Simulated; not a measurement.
# Charge states of O_i in LiTaO₃

An O interstitial, placed in a void with 5 neighbours (O_i) in LiTaO₃ (R3c), in a supercell of 80 atoms, by PBEsol. Formation energies are given with chemical potentials of the pure elements. For O this is the O-rich limit, where the defect costs the least; other conditions shift all charge states alike. The solid line is the lowest formation energy, dotted lines continue each charge state, and the slope is the charge.

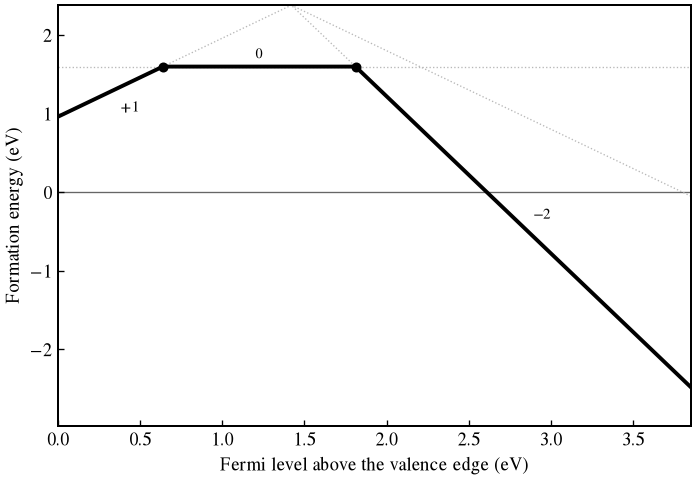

From the valence edge to the conduction edge the lowest charge state goes +1 → 0 → −2. The transition levels are ε(+1/0) = 0.64 eV and ε(0/−2) = 1.81 eV, counted from the valence edge. −1 is never the lowest state: the defect goes from 0 straight to −2, which is called negative-U behaviour. The formation energy is negative above about 2.6 eV; the crystal would take up the defect until the Fermi level leaves that range.

| charge state | formation energy at the valence edge (eV) | at the conduction edge (eV) |
| --- | --- | --- |
| +1 | 0.96 | 4.81 |
| 0 | 1.60 | 1.60 |
| −1 | 3.80 | −0.05 |
| −2 | 5.22 | −2.48 |

Charge states from +1 to −2 were run. Only this site was run; in some charge states another one may be lower. Charged states carry corrections for the periodic images and the potential's zero, of up to 0.17 eV. PBEsol gives a gap of 3.85 eV, probably less than the measured one, and it can misplace deep levels by an eV or more.

Values given without a source come from calculations.

Measured cost of this study's runs, whether or not they are used above, all on 4 threads of Arm Neoverse V2, shared host:

| run | level | formula | atoms | charge | k-mesh | cutoff | runs | wall time |
| --- | --- | --- | --- | --- | --- | --- | --- | --- |
| relaxation of atoms | PBEsol | Li16Ta16O49 | 81 | -2 to 0 | 1×1×1 | 420 eV | 2 | 5.1 to 6.1 min each |
| relaxation of atoms | PBEsol, spin-polarised | Li16Ta16O49 | 81 | -2 to +1 | 1×1×1 | 420 eV | 4 | 4.7 to 14 min each |
| relaxation of atoms | PBEsol | LiTaO3 | 80 | 0 | 1×1×1 | 420 eV | 1 | 69 s |
| SCF and bands | PBEsol | LiTaO3 | 10 | 0 | 7×7×7 | 420 eV | 2 | 21 s each |
| SCF, from a saved state | PBEsol | Li16Ta16O49 | 81 | -2 to 0 | 2×2×2 | 420 eV | 6 | 87 s to 2 min each |
| SCF and fields at the nuclei, from a saved state | PBEsol, spin-polarised | Li16Ta16O49 | 81 | -2 to +1 | 2×2×2 | 420 eV | 4 | 3.4 to 5.3 min each |
| SCF | PBEsol | LiTaO3 | 80 | 0 | 2×2×2 | 420 eV | 1 | 55 s |
| place-levels (post-processing) | PBEsol | Li16Ta16O49 | 81 | 0 | – | – | 1 | 0.67 s |

Each time is that of one step. Some steps read the files of earlier runs, which need not all be listed here.
